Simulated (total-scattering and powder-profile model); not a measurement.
# G(r) of FeBiO₃ with X-rays and with neutrons

FeBiO₃ (space group R3m, No. 160); a = 5.662 Å and c = 7.220 Å (computed by DFT). Both functions were computed from this structure, cut at Q = 30 Å⁻¹.

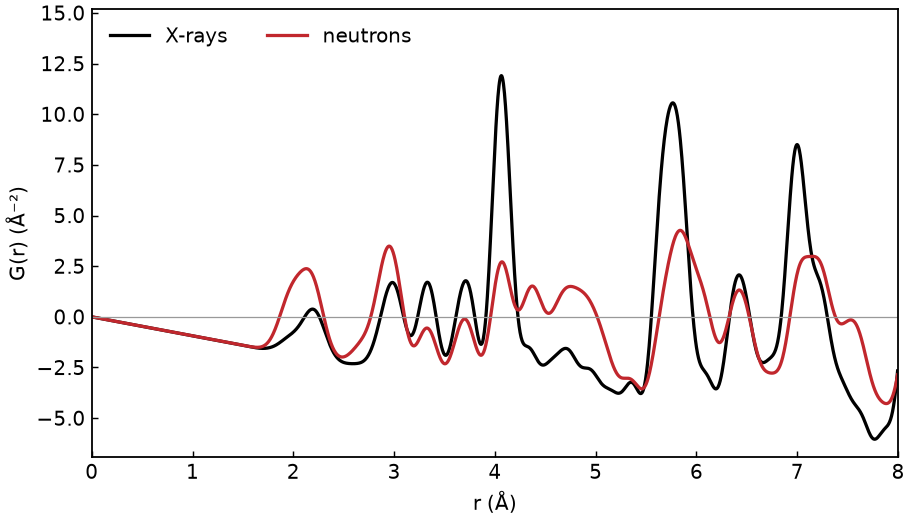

Every pair of atoms contributes at the same distance to both curves, but not with the same weight, since it counts by the product of what both atoms scatter. Bi–Bi pairs, nearest at 4.06 Å, have a weight of 9.74 with X-rays and 1.45 with neutrons (1 would be a pair of average scatterers). X-rays weigh atoms by their electrons (Bi 83, Fe 26 and O 8), neutrons by nuclear scattering lengths (Bi 8.5 fm, Fe 9.4 fm and O 5.8 fm). Whether FeBiO₃ takes this structure at room conditions isn't tested here.
